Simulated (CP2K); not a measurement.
TaN

Input

```
&GLOBAL
  PROJECT tan_elf
  RUN_TYPE ENERGY_FORCE
  PRINT_LEVEL LOW
&END GLOBAL
&FORCE_EVAL
  METHOD QS
  STRESS_TENSOR ANALYTICAL
  &DFT
    BASIS_SET_FILE_NAME BASIS_MOLOPT_UZH
    POTENTIAL_FILE_NAME POTENTIAL_UZH
    &MGRID
      CUTOFF 450
      REL_CUTOFF 60
      NGRIDS 5
    &END MGRID
    &QS
      METHOD GPW
      EPS_DEFAULT 1.0E-10
    &END QS
    &KPOINTS
      SCHEME MONKHORST-PACK 6 6 9
      GAMMA_CENTERED T
      SYMMETRY T
      SYMMETRY_BACKEND SPGLIB
    &END KPOINTS
    &SCF
      SCF_GUESS ATOMIC
      EPS_SCF 1.0E-6
      MAX_SCF 100
      ADDED_MOS 27
      CHOLESKY OFF
      EPS_EIGVAL 1.0E-7
      &DIAGONALIZATION ON
        ALGORITHM STANDARD
      &END DIAGONALIZATION
      &MIXING ON
        METHOD BROYDEN_MIXING
        ALPHA 0.4
        BETA 1.5
        NBUFFER 8
      &END MIXING
      &SMEAR ON
        METHOD GAUSSIAN
        SIGMA [eV] 0.1
      &END SMEAR
    &END SCF
    &XC
      &XC_FUNCTIONAL
        &GGA_X_PBE_SOL
        &END GGA_X_PBE_SOL
        &GGA_C_PBE_SOL
        &END GGA_C_PBE_SOL
      &END XC_FUNCTIONAL
      &VDW_POTENTIAL
        POTENTIAL_TYPE PAIR_POTENTIAL
        &PAIR_POTENTIAL
          TYPE DFTD4
          REFERENCE_FUNCTIONAL PBEsol
          D4_CUTOFF 20
        &END PAIR_POTENTIAL
      &END VDW_POTENTIAL
    &END XC
    &PRINT
      &KPOINTS ON
      &END KPOINTS
      &MULLIKEN ON
      &END MULLIKEN
      &MO ON
        ENERGIES T
        OCCUPATION_NUMBERS T
        &EACH
          QS_SCF 0
        &END EACH
        ADD_LAST NUMERIC
      &END MO
      &LOWDIN ON
      &END LOWDIN
      &HIRSHFELD ON
        SHAPE_FUNCTION DENSITY
      &END HIRSHFELD
      &E_DENSITY_CUBE ON
        STRIDE 1
      &END E_DENSITY_CUBE
      &V_HARTREE_CUBE ON
        STRIDE 1
      &END V_HARTREE_CUBE
      &ELF_CUBE ON
        STRIDE 1
      &END ELF_CUBE
    &END PRINT
  &END DFT
  &SUBSYS
    &CELL
      A 5.1960000000 0.0000000000 0.0000000000
      B -2.5980000000 4.4998679981 0.0000000000
      C 0.0000000000 0.0000000000 2.9110000000
      PERIODIC XYZ
    &END CELL
    &COORD
      SCALED
      Ta  0.0000000000 0.0000000000 0.0000000000
      Ta  0.6666666667 0.3333333333 0.5000000000
      Ta  0.3333333333 0.6666666667 0.5000000000
      N   0.0000000000 0.3928500000 0.0000000000
      N   0.6071500000 0.6071500000 0.0000000000
      N   0.3928500000 0.0000000000 0.0000000000
    &END COORD
    &KIND Ta
      BASIS_SET TZVP-MOLOPT-PBE-GTH-q13
      POTENTIAL GTH-PBE-q13
    &END KIND
    &KIND N
      BASIS_SET TZVP-MOLOPT-PBE-GTH-q5
      POTENTIAL GTH-PBE-q5
    &END KIND
    &PRINT
      &ATOMIC_COORDINATES ON
      &END ATOMIC_COORDINATES
      &CELL ON
      &END CELL
      &SYMMETRY ON
      &END SYMMETRY
    &END PRINT
  &END SUBSYS
  &PRINT
    &FORCES ON
    &END FORCES
    &STRESS_TENSOR ON
    &END STRESS_TENSOR
  &END PRINT
&END FORCE_EVAL
```

Command:

```sh
OMP_NUM_THREADS=1 cp2k.psmp -i tan_elf.inp -o tan_elf.out
```

Below, planes, directions and counts refer to the conventional cell (a = 5.20 Å, b = 5.20 Å, c = 2.91 Å, α = 90.00°, β = 90.00°, γ = 120.00°).

Space group P-62m; computed pressure about −8 GPa in this cell.

These are results of Kohn-Sham DFT of a periodic cell, PBEsol with D4, GTH-PBE with UZH-TZVP basis (CP2K 2026.2), not measurements.

### What will maps of the valence pseudo-density and electron localisation function show?

Ta–N (2.04 Å): the density is about 0.9 e/Å³ at the midpoint; the ELF peaks at about 0.85 in the valence shell of N, 0.6 Å from its nucleus, and is about 0.30 at the midpoint.
Ta–Ta (2.91 Å): ρ is about 0.34 e/Å³ halfway; the ELF is about 0.40 at the midpoint.
The ELF has a maximum of about 0.75 in the space between the atoms, 1.9 Å from four Ta atoms, on no atom or two-centre bond.

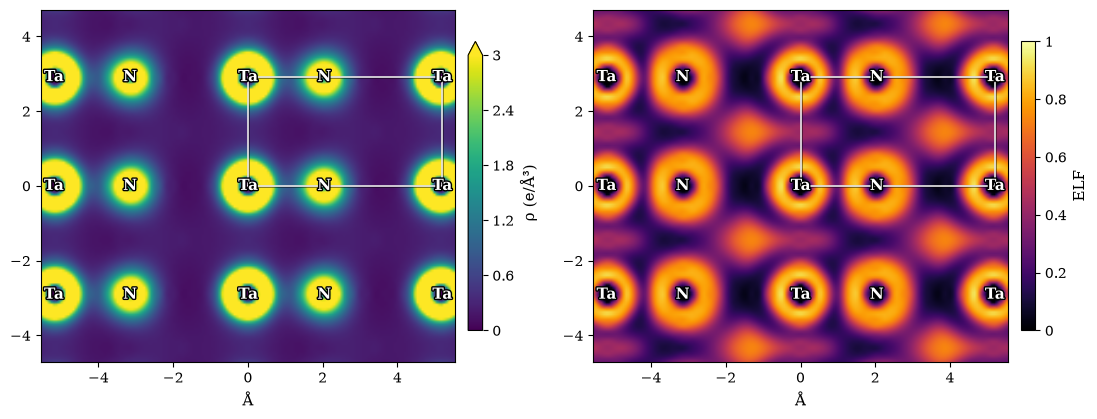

Computed valence pseudo-density and electron localisation function on the (100) plane of the conventional cell, in this order. 

In a pseudopotential calculation such maps are meaningful between the atoms, not at the nuclei.

Timing: the CP2K run behind this (6 atoms in its input) took 2.7 min of wall time on one thread of Arm Neoverse V2. The host was shared with other jobs, which can slow a run.
